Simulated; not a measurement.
**BH3O (triplet): one geometry, many settings at distance B1–H4 along a hydrogen transfer = 1.336 Å**

Aim: run BH3O (triplet) at one geometry under a spread of methods and options, and see what each costs and gives.

Method: the settings change from run to run; program: unnamed code, Gaussian basis.

17 further runs of the same task are left out: 9 for a known fault of the program, 2 for a mislabelled method, 5 that didn't finish, 1 set aside as unsound or not needed.

### Step 1. The geometry

The geometry derives from fragments relaxed apart (PBE0/def2-TZVP) and kept rigid, so it is no stationary point. A hydrogen atom is moved between rigid fragments.

5 atoms, charge 0, spin multiplicity 3.

Atoms are counted from 1 here; the program's logs count them from 0.

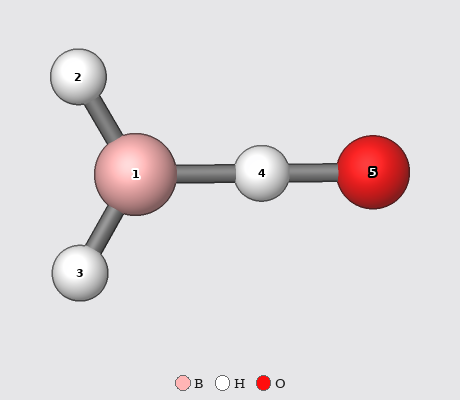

The structure; boron pink, hydrogen white, oxygen red; atoms are numbered from 1 in the order of the file.

### Step 2. MP2 on UHF/cc-pVDZ

Input file in.yaml:

```yaml
crystal:
  periodic: [false, false, false]
  atoms:
    - {symbol: B, position_ang: [-1.354088, 0.000000, 0.000000]}
    - {symbol: H, position_ang: [-1.950821, 1.033571, 0.000000]}
    - {symbol: H, position_ang: [-1.950821, -1.033571, 0.000000]}
    - {symbol: H, position_ang: [-0.018088, 0.000000, 0.000000]}
    - {symbol: O, position_ang: [1.161912, 0.000000, 0.000000]}
basis:
  gaussian: {orbitals: cc-pVDZ}
magnetization: {spin_polarized: true, initial_magnetization: 2}
correlation: {method: mp2, electrons: valence}
output: {forces: true}
```

Launch:

```bash
> dft run in.yaml --threads 1 --pin off --events-out ev --progress --plain --max-ram 2393MiB
```

Log:

```text
Functional definition: HF
  name "HF"
  cite "Fock, Z. Phys. 61, 126 (1930) doi:10.1007/BF01340294"
  parent pbe
  exchange = exact_x
  correlation = 0
388 factors; integrals over basis functions are off by at most 1.2e-3 eV
mean field evaluation 1: about -2749.8348 eV, gradient 1.4e1 eV
mean field evaluation 2: about -2749.8351 eV, gradient 1.4e1 eV
mean field evaluation 4: about -2751.6673 eV, gradient 2.6e0 eV
mean field evaluation 8: about -2751.7711 eV, gradient 2.2e-1 eV
mean field evaluation 16: about -2751.7516 eV, gradient 5.9e-2 eV
mean field evaluation 32: about -2751.7520 eV, gradient 2.0e-1 eV
mean field evaluation 64: about -2751.7624 eV, gradient 6.3e-2 eV
mean field -2751.77270314 eV, -101.1257816220 hartree, gradient 3.1e-6 eV, S^2 2.032658; 9 other end points of the search recorded, 0 dependent functions left out
2 core orbitals not correlated: weight in the atoms' cores, before any rotation towards them, 1.000 or more for the frozen orbitals, at most 0.000 for the correlated occupied ones
reference -2751.77270314 eV, -101.1257816220 hartree; 7, 5 occupied and 34, 36 virtual orbitals, 388 factors
second order -6.01810649 eV of doubles, -0.00000000 eV of singles
the calculation of the forces begins
Total energy: -2757.79080964 eV, -101.3469429565 hartree
Atom 0 at    -1.354088     0.000000     0.000000 Å, force    -1.128873     0.000000    -0.000000 eV/Å
Atom 1 at    -1.950821     1.033571     0.000000 Å, force     0.130782     0.326577     0.000000 eV/Å
Atom 2 at    -1.950821    -1.033571     0.000000 Å, force     0.130782    -0.326577     0.000000 eV/Å
Atom 3 at    -0.018088     0.000000     0.000000 Å, force     0.322004     0.000000    -0.000000 eV/Å
Atom 4 at     1.161912     0.000000     0.000000 Å, force     0.545305    -0.000000     0.000000 eV/Å
Dipole moment:    -0.368439     0.000000    -0.000000 e Å
```

Run time: 0.72 s. Hardware: 1 thread of Arm Neoverse V2, shared host.

From the report: ⟨S²⟩ of the determinant 2.033 (pure triplet: 2.00).

### Step 3. CCSD(T) on UHF/cc-pVDZ

in.yaml: that of step 2 with these lines changed.

```diff
@@ -11,3 +11,3 @@
 magnetization: {spin_polarized: true, initial_magnetization: 2}
-correlation: {method: mp2, electrons: valence}
-output: {forces: true}
+correlation: {method: ccsd_t, electrons: outside_noble_gas}
+scf: {lower_state_search: off}
```

The command is unchanged.

Log:

```text
Functional definition: HF
  name "HF"
  cite "Fock, Z. Phys. 61, 126 (1930) doi:10.1007/BF01340294"
  parent pbe
  exchange = exact_x
  correlation = 0
these checks for a lower state are left out or cut short: stability, starts, cluster_reference, orbital_swaps, neighbouring_geometries, increment
388 factors; integrals over basis functions are off by at most 1.2e-3 eV
mean field evaluation 1: about -2749.8348 eV, gradient 1.4e1 eV
mean field evaluation 2: about -2749.8351 eV, gradient 1.4e1 eV
mean field evaluation 4: about -2751.6673 eV, gradient 2.6e0 eV
mean field evaluation 8: about -2751.7711 eV, gradient 2.2e-1 eV
mean field -2751.77270314 eV, -101.1257816220 hartree, gradient 3.1e-6 eV, S^2 2.032658; 0 other end points of the search recorded, 0 dependent functions left out
2 core orbitals not correlated: weight in the atoms' cores, before any rotation towards them, 1.000 or more for the frozen orbitals, at most 0.000 for the correlated occupied ones
reference -2751.77270314 eV, -101.1257816220 hartree; 7, 5 occupied and 34, 36 virtual orbitals, 388 factors
second order -6.01810649 eV of doubles, -0.00000000 eV of singles
cycle   1  -6.74713434 eV  change   -7.3e-1 eV  update   6.3e-2
cycle   2  -7.02649651 eV  change   -2.8e-1 eV  update   2.4e-2
cycle   3  -7.06666860 eV  change   -4.0e-2 eV  update   1.3e-2
cycle   4  -7.07076246 eV  change   -4.1e-3 eV  update   6.4e-3
cycle   5  -7.07075568 eV  change    6.8e-6 eV  update   3.2e-3
cycle   6  -7.07182211 eV  change   -1.1e-3 eV  update   1.4e-3
cycle   7  -7.07200667 eV  change   -1.8e-4 eV  update   4.9e-4
cycle   8  -7.07198787 eV  change    1.9e-5 eV  update   2.0e-4
cycle   9  -7.07195663 eV  change    3.1e-5 eV  update   8.4e-5
cycle  10  -7.07194205 eV  change    1.5e-5 eV  update   4.2e-5
cycle  11  -7.07194375 eV  change   -1.7e-6 eV  update   1.6e-5
cycle  12  -7.07194695 eV  change   -3.2e-6 eV  update   6.1e-6
perturbative correction -0.11895242 eV, -0.0043714210 hartree
Total energy: -2758.96360252 eV, -101.3900422998 hartree
Checks for a lower state left out: stability, starts, cluster_reference, orbital_swaps, neighbouring_geometries, increment
```

Run time: 0.69 s. Hardware: 1 thread of Arm Neoverse V2, shared host.

From the report: ⟨S²⟩ of the determinant 2.033 (pure triplet: 2.00); correlation -7.1909 eV; T1 0.018; largest double amplitude 0.05.

### Step 4. HF/6-31G

in.yaml: that of step 3 with these lines changed.

```diff
@@ -9,5 +9,6 @@
 basis:
-  gaussian: {orbitals: cc-pVDZ}
+  gaussian: {orbitals: 6-31G}
 magnetization: {spin_polarized: true, initial_magnetization: 2}
-correlation: {method: ccsd_t, electrons: outside_noble_gas}
+hamiltonian: {xc: hf}
 scf: {lower_state_search: off}
+output: {orbitals: {seedname: orbitals}}
```

Launched as before.

Log:

```text
Functional definition: HF
  name "HF"
  cite "Fock, Z. Phys. 61, 126 (1930) doi:10.1007/BF01340294"
  parent pbe
  exchange = exact_x
  correlation = 0
these checks for a lower state are left out or cut short: stability, starts, cluster_reference, orbital_swaps, neighbouring_geometries, increment
297 factors; integrals over basis functions are off by at most 2.7e-4 eV
mean field evaluation 1: about -2748.3514 eV, gradient 1.5e1 eV
mean field evaluation 2: about -2748.3518 eV, gradient 1.5e1 eV
mean field evaluation 4: about -2750.7157 eV, gradient 2.7e0 eV
mean field evaluation 8: about -2750.8632 eV, gradient 2.1e-1 eV
mean field -2750.86450560 eV, -101.0924059780 hartree, gradient 3.1e-6 eV, S^2 2.031864; 0 other end points of the search recorded, 0 dependent functions left out
reference -2750.86450560 eV, -101.0924059780 hartree; 9, 7 occupied and 15, 17 virtual orbitals, 297 factors
Total energy: -2750.86450560 eV, -101.0924059780 hartree
Checks for a lower state left out: stability, starts, cluster_reference, orbital_swaps, neighbouring_geometries, increment
```

Wall time 0.09 s (1 thread of Arm Neoverse V2, shared host).

From the report: ⟨S²⟩ of the determinant 2.032 (pure triplet: 2.00).

### Step 5. CCSD/STO-3G

in.yaml: that of step 4 with these lines changed.

```diff
@@ -9,6 +9,6 @@
 basis:
-  gaussian: {orbitals: 6-31G}
+  gaussian: {orbitals: STO-3G}
 magnetization: {spin_polarized: true, initial_magnetization: 2}
-hamiltonian: {xc: hf}
-scf: {lower_state_search: off}
-output: {orbitals: {seedname: orbitals}}
+hamiltonian: {xc: {name: r2SCAN}}
+correlation: {method: ccsd, electrons: outside_noble_gas}
+output: {forces: true}
```

Same command.

Log:

```text
Functional definition: r2SCAN
  name "r2SCAN"
  cite "Furness, Kaplan, Ning, Perdew & Sun, J. Phys. Chem. Lett. 11, 8208 (2020) doi:10.1021/acs.jpclett.0c02405"
  cite "Furness, Kaplan, Ning, Perdew & Sun, J. Phys. Chem. Lett. 11, 9248 (2020) doi:10.1021/acs.jpclett.0c03077"
  parent r2scan
  parameter k0 = 0.174
  parameter k1 = 0.065
  parameter a1 = 4.9479
  exchange = r2scan_x(k0 = k0, k1 = k1, a1 = a1)
  correlation = r2scan_c
171 factors; integrals over basis functions are off by at most 4.6e-5 eV
mean field evaluation 1: about -2727.3542 eV, gradient 7.1e0 eV
mean field evaluation 2: about -2727.3069 eV, gradient 7.1e0 eV
mean field evaluation 4: about -2727.7428 eV, gradient 1.9e0 eV
mean field evaluation 8: about -2727.7734 eV, gradient 2.1e-2 eV
mean field evaluation 16: about -2727.7734 eV, gradient 1.3e-6 eV
mean field evaluation 32: about -2727.7712 eV, gradient 4.0e-2 eV
mean field -2727.77339834 eV, -100.2438234380 hartree, gradient 7.5e-8 eV, S^2 2.006870; 4 other end points of the search recorded, 0 dependent functions left out
2 core orbitals not correlated: weight in the atoms' cores, before any rotation towards them, 1.000 or more for the frozen orbitals, at most 0.000 for the correlated occupied ones
reference -2715.17145161 eV, -99.7807104373 hartree; 7, 5 occupied and 4, 6 virtual orbitals, 171 factors
second order -1.29298835 eV of doubles, -0.24043503 eV of singles
cycle   1  -1.84717011 eV  change   -3.1e-1 eV  update   5.8e-2
cycle   2  -2.00547942 eV  change   -1.6e-1 eV  update   2.7e-2
cycle   3  -2.08276010 eV  change   -7.7e-2 eV  update   1.2e-2
cycle   4  -2.08806745 eV  change   -5.3e-3 eV  update   4.6e-3
cycle   5  -2.08851096 eV  change   -4.4e-4 eV  update   2.1e-3
cycle   6  -2.08908271 eV  change   -5.7e-4 eV  update   1.1e-3
cycle   7  -2.08898322 eV  change    9.9e-5 eV  update   3.8e-4
cycle   8  -2.08907868 eV  change   -9.5e-5 eV  update   1.5e-4
cycle   9  -2.08919223 eV  change   -1.1e-4 eV  update   6.5e-5
cycle  10  -2.08917134 eV  change    2.1e-5 eV  update   3.7e-5
cycle  11  -2.08917191 eV  change   -5.6e-7 eV  update   2.1e-5
cycle  12  -2.08915618 eV  change    1.6e-5 eV  update   1.1e-5
cycle  13  -2.08916682 eV  change   -1.1e-5 eV  update   4.6e-6
cycle  14  -2.08916661 eV  change    2.1e-7 eV  update   1.8e-6
cycle  15  -2.08916651 eV  change    9.5e-8 eV  update   8.1e-7
cycle  16  -2.08916594 eV  change    5.7e-7 eV  update   3.4e-7
cycle  17  -2.08916577 eV  change    1.7e-7 eV  update   1.7e-7
cycle  18  -2.08916585 eV  change   -8.0e-8 eV  update   1.0e-7
cycle  19  -2.08916590 eV  change   -4.8e-8 eV  update   4.5e-8
cycle  20  -2.08916597 eV  change   -7.1e-8 eV  update   2.7e-8
the calculation of the forces begins
Total energy: -2717.26061758 eV, -99.8574858706 hartree
Atom 0 at    -1.354088     0.000000     0.000000 Å, force    -0.246865    -0.000000     0.000000 eV/Å
Atom 1 at    -1.950821     1.033571     0.000000 Å, force     0.138606    -0.214012     0.000000 eV/Å
Atom 2 at    -1.950821    -1.033571     0.000000 Å, force     0.138606     0.214012     0.000000 eV/Å
Atom 3 at    -0.018088     0.000000     0.000000 Å, force    -4.405323     0.000000    -0.000000 eV/Å
Atom 4 at     1.161912     0.000000     0.000000 Å, force     4.374978    -0.000000    -0.000000 eV/Å
Dipole moment:    -0.047985     0.000000    -0.000000 e Å
```

Run time: 3.9 s. Hardware: 1 thread of Arm Neoverse V2, shared host.

From the report: ⟨S²⟩ of the determinant 2.007 (pure triplet: 2.00); correlation -2.0892 eV; T1 0.028; largest double amplitude 0.09. The orbitals are Kohn-Sham ones, so correlation energy and T1 don't compare with those on Hartree-Fock orbitals.

### Step 6. MP2 on UHF/cc-pVDZ

in.yaml: that of step 5 with these lines changed.

```diff
@@ -9,6 +9,6 @@
 basis:
-  gaussian: {orbitals: STO-3G}
+  gaussian: {orbitals: cc-pVDZ}
 magnetization: {spin_polarized: true, initial_magnetization: 2}
-hamiltonian: {xc: {name: r2SCAN}}
-correlation: {method: ccsd, electrons: outside_noble_gas}
-output: {forces: true}
+correlation: {method: mp2, electrons: outside_noble_gas}
+accuracy: high
+scf: {lower_state_search: off}
```

Same command.

Log:

```text
Functional definition: HF
  name "HF"
  cite "Fock, Z. Phys. 61, 126 (1930) doi:10.1007/BF01340294"
  parent pbe
  exchange = exact_x
  correlation = 0
these checks for a lower state are left out or cut short: stability, starts, cluster_reference, orbital_swaps, neighbouring_geometries, increment
879 factors; integrals over basis functions are off by at most 3.4e-9 eV
mean field evaluation 1: about -2749.8348 eV, gradient 1.4e1 eV
mean field evaluation 2: about -2749.8351 eV, gradient 1.4e1 eV
mean field evaluation 4: about -2751.6674 eV, gradient 2.6e0 eV
mean field evaluation 8: about -2751.7711 eV, gradient 2.2e-1 eV
mean field -2751.77271838 eV, -101.1257821820 hartree, gradient 1.9e-8 eV, S^2 2.032657; 0 other end points of the search recorded, 0 dependent functions left out
2 core orbitals not correlated: weight in the atoms' cores, before any rotation towards them, 1.000 or more for the frozen orbitals, at most 0.000 for the correlated occupied ones
reference -2751.77271838 eV, -101.1257821820 hartree; 7, 5 occupied and 34, 36 virtual orbitals, 879 factors
second order -6.01812889 eV of doubles, -0.00000000 eV of singles
Total energy: -2757.79084727 eV, -101.3469443396 hartree
Checks for a lower state left out: stability, starts, cluster_reference, orbital_swaps, neighbouring_geometries, increment
```

It took 0.3 s on 1 thread of Arm Neoverse V2, shared host.

From the report: ⟨S²⟩ of the determinant 2.033 (pure triplet: 2.00).

### Step 7. CCSD/6-31G*

in.yaml: that of step 6 with these lines changed.

```diff
@@ -9,6 +9,6 @@
 basis:
-  gaussian: {orbitals: cc-pVDZ}
-magnetization: {spin_polarized: true, initial_magnetization: 2}
-correlation: {method: mp2, electrons: outside_noble_gas}
-accuracy: high
-scf: {lower_state_search: off}
+  gaussian: {orbitals: "6-31G*"}
+magnetization: {spin_polarized: false, initial_magnetization: 2}
+hamiltonian: {xc: {name: PBE0}}
+correlation: {method: ccsd, electrons: all}
+scf: {lower_state_search: full}
```

Same command.

Log:

```text
Functional definition: PBE0
  name "PBE0"
  cite "Adamo & Barone, J. Chem. Phys. 110, 6158 (1999) doi:10.1063/1.478522"
  cite "Perdew, Burke & Ernzerhof, Phys. Rev. Lett. 77, 3865 (1996) doi:10.1103/PhysRevLett.77.3865"
  parent pbe
  parameter a = 0.25
  parameter kappa = 0.804
  parameter beta = 0.06672455060314922
  exchange = (1 - a)*pbe_x(kappa = kappa, mu = beta*pi^2/3) + a*exact_x
  correlation = pbe_c(beta = beta)
360 factors; integrals over basis functions are off by at most 7.9e-4 eV
mean field evaluation 1: about -2761.6139 eV, gradient 1.9e1 eV
mean field evaluation 2: about -2761.6105 eV, gradient 1.9e1 eV
mean field evaluation 4: about -2762.5769 eV, gradient 2.8e0 eV
mean field evaluation 8: about -2762.6217 eV, gradient 8.3e-2 eV
mean field evaluation 16: about -2762.6218 eV, gradient 5.0e-6 eV
mean field evaluation 32: about -2762.6215 eV, gradient 1.1e-1 eV
mean field evaluation 64: about -2705.0089 eV, gradient 4.9e1 eV
mean field evaluation 96: about -2762.6218 eV, gradient 6.5e-2 eV
mean field evaluation 128: about -2762.6218 eV, gradient 1.0e-2 eV
mean field evaluation 160: about -2762.6191 eV, gradient 1.2e0 eV
mean field -2762.62181836 eV, -101.5244792525 hartree, gradient 5.0e-6 eV, S^2 2.000000; 9 other end points of the search recorded, 0 dependent functions left out
mean field evaluation 192: about -2751.4410 eV, gradient 4.2e-1 eV
mean field evaluation 224: about -2751.4406 eV, gradient 2.8e-2 eV
reference -2750.79774883 eV, -101.0899527119 hartree; 9, 7 occupied and 27, 29 virtual orbitals, 360 factors
second order -6.06464879 eV of doubles, -0.40000664 eV of singles
cycle   1  -6.84517297 eV  change   -3.7e-1 eV  update   6.1e-2
cycle   2  -7.01379798 eV  change   -1.7e-1 eV  update   2.4e-2
cycle   3  -7.08562439 eV  change   -7.2e-2 eV  update   9.3e-3
cycle   4  -7.08863361 eV  change   -3.0e-3 eV  update   2.6e-3
cycle   5  -7.08871944 eV  change   -8.6e-5 eV  update   1.2e-3
cycle   6  -7.08892796 eV  change   -2.1e-4 eV  update   4.5e-4
cycle   7  -7.08888273 eV  change    4.5e-5 eV  update   1.9e-4
cycle   8  -7.08887340 eV  change    9.3e-6 eV  update   8.5e-5
cycle   9  -7.08888232 eV  change   -8.9e-6 eV  update   3.6e-5
cycle  10  -7.08886621 eV  change    1.6e-5 eV  update   1.6e-5
Total energy: -2757.88661504 eV, -101.3504637402 hartree
```

Run time: 4.9 s. Hardware: 1 thread of Arm Neoverse V2, shared host.

From the report: correlation -7.0889 eV; T1 0.016; largest double amplitude 0.05. The orbitals are Kohn-Sham ones, so correlation energy and T1 don't compare with those on Hartree-Fock orbitals.

### Step 8. NEVPT2(2,8)/cc-pVDZ

in.yaml: that of step 7 with these lines changed.

```diff
@@ -9,6 +9,5 @@
 basis:
-  gaussian: {orbitals: "6-31G*"}
+  gaussian: {orbitals: cc-pVDZ}
 magnetization: {spin_polarized: false, initial_magnetization: 2}
-hamiltonian: {xc: {name: PBE0}}
-correlation: {method: ccsd, electrons: all}
-scf: {lower_state_search: full}
+correlation: {method: sc_nevpt2, electrons: outside_noble_gas, active_space: {window: {electrons: 2, orbitals: 8}, states: [{multiplicity: 3, weights: [1, 1, 1]}]}}
+output: {forces: true}
```

The command is unchanged.

Log:

```text
Functional definition: HF
  name "HF"
  cite "Fock, Z. Phys. 61, 126 (1930) doi:10.1007/BF01340294"
  parent pbe
  exchange = exact_x
  correlation = 0
743 factors; integrals over basis functions are off by at most 2.0e-7 eV
mean field evaluation 1: about -2743.1384 eV, gradient 3.2e1 eV
mean field evaluation 2: about -2743.1388 eV, gradient 3.2e1 eV
mean field evaluation 4: about -2750.8987 eV, gradient 6.0e0 eV
mean field evaluation 8: about -2751.3586 eV, gradient 7.2e-1 eV
mean field evaluation 16: about -2751.3743 eV, gradient 2.8e-6 eV
mean field evaluation 32: about -2751.3525 eV, gradient 1.4e-4 eV
mean field evaluation 64: about -2751.3743 eV, gradient 7.0e-2 eV
mean field evaluation 96: about -2740.8162 eV, gradient 1.1e1 eV
mean field evaluation 128: about -2746.4712 eV, gradient 2.4e0 eV
mean field evaluation 160: about -2748.3888 eV, gradient 2.1e-2 eV
mean field -2751.37429738 eV, -101.1111404802 hartree, gradient 2.8e-6 eV, S^2 2.000000; 14 other end points of the search recorded, 0 dependent functions left out
reference -2751.37429738 eV, -101.1111404802 hartree; 9, 7 occupied and 34, 36 virtual orbitals, 743 factors
state -2750.72980862 eV, -101.0874559551 hartree
state -2748.18538173 eV, -100.9939499916 hartree
state -2742.69066828 eV, -100.7920229968 hartree
state -2750.72980862 eV, -101.0874559551 hartree; corrected -2757.72761598 eV, -101.3446206323 hartree
state -2748.18538173 eV, -100.9939499916 hartree; corrected -2755.29423146 eV, -101.2551954006 hartree
state -2742.69066828 eV, -100.7920229968 hartree; corrected -2749.73357749 eV, -101.0508451364 hartree
state -2751.07446426 eV, -101.1001218165 hartree
state -2748.22970019 eV, -100.9955786651 hartree
state -2741.12025671 eV, -100.7343114359 hartree
state -2751.07446426 eV, -101.1001218165 hartree; corrected -2757.44343849 eV, -101.3341773023 hartree
state -2748.22970019 eV, -100.9955786651 hartree; corrected -2754.84433356 eV, -101.2386619579 hartree
state -2741.12025671 eV, -100.7343114359 hartree; corrected -2747.55043066 eV, -100.9706159702 hartree
state -2750.72980862 eV, -101.0874559551 hartree; corrected -2757.72761598 eV, -101.3446206323 hartree
state -2748.18538173 eV, -100.9939499916 hartree; corrected -2755.29423146 eV, -101.2551954006 hartree
state -2742.69066828 eV, -100.7920229968 hartree; corrected -2749.73357749 eV, -101.0508451364 hartree
the calculation of the forces begins
WARN: the results are in doubt because close orbitals or states may skew the forces
Total energy: -2754.25180831 eV, -101.2168870564 hartree
Atom 0 at    -1.354088     0.000000     0.000000 Å, force    -3.634089     0.000000     0.000000 eV/Å
Atom 1 at    -1.950821     1.033571     0.000000 Å, force     0.838216     0.730687    -0.000000 eV/Å
Atom 2 at    -1.950821    -1.033571     0.000000 Å, force     0.838216    -0.730687     0.000000 eV/Å
Atom 3 at    -0.018088     0.000000     0.000000 Å, force     2.856472    -0.000000    -0.000000 eV/Å
Atom 4 at     1.161912     0.000000     0.000000 Å, force    -0.898815     0.000000     0.000000 eV/Å
Dipole moment:     0.245257     0.000000    -0.000000 e Å
In doubt: close orbitals or states may skew the forces
```

It took 9 s on 1 thread of Arm Neoverse V2, shared host.

From the report: 12 determinants; active occupations (of the averaged states) 0.67, 0.66, 0.65, 0.01, 0.00, 0.00, 0.00, 0.00. The program marks this result as in doubt; its last lines say why.

### Step 9. The runs in one table

Where basis and cores are those of an earlier UCCSDT(Q)/cc-pVDZ run (-2758.9977 eV), and the state is the same kind, the miss against it is given. † marks a result that the program doubts.

```
                                         level         correlated  functions  energy (eV)  from UCCSDT(Q) (meV)    time
                            MP2 on UHF/cc-pVDZ            valence         43   -2757.7908                1206.9  0.72 s
                        CCSD(T) on UHF/cc-pVDZ  outside noble gas         43   -2758.9636                  34.1  0.69 s
                                      HF/6-31G                            24   -2750.8645                        0.09 s
              CCSD/STO-3G (on r2SCAN orbitals)  outside noble gas         13   -2717.2606                         3.9 s
                            MP2 on UHF/cc-pVDZ  outside noble gas         43   -2757.7908                1206.8   0.3 s
                CCSD/6-31G* (on PBE0 orbitals)                all         36   -2757.8866                         4.9 s
NEVPT2(2,8)/cc-pVDZ (mean of several states) †  outside noble gas         43   -2754.2518                           9 s
```

### Step 10. Outcome

| quantity | value |
| --- | --- |
| runs | 7 |
| quickest | HF/6-31G, 0.09 s |
| slowest | NEVPT2(2,8)/cc-pVDZ (mean of several states) †, 9 s |

Total energies in different bases, with other cores or another treatment of relativity can't be set against each other. NEVPT2(2,8)/cc-pVDZ (mean of several states) † took 100 times as long as HF/6-31G; the jobs differ in more than the method. Among the correlated runs with a miss given, it spans +34 to +1207 meV.
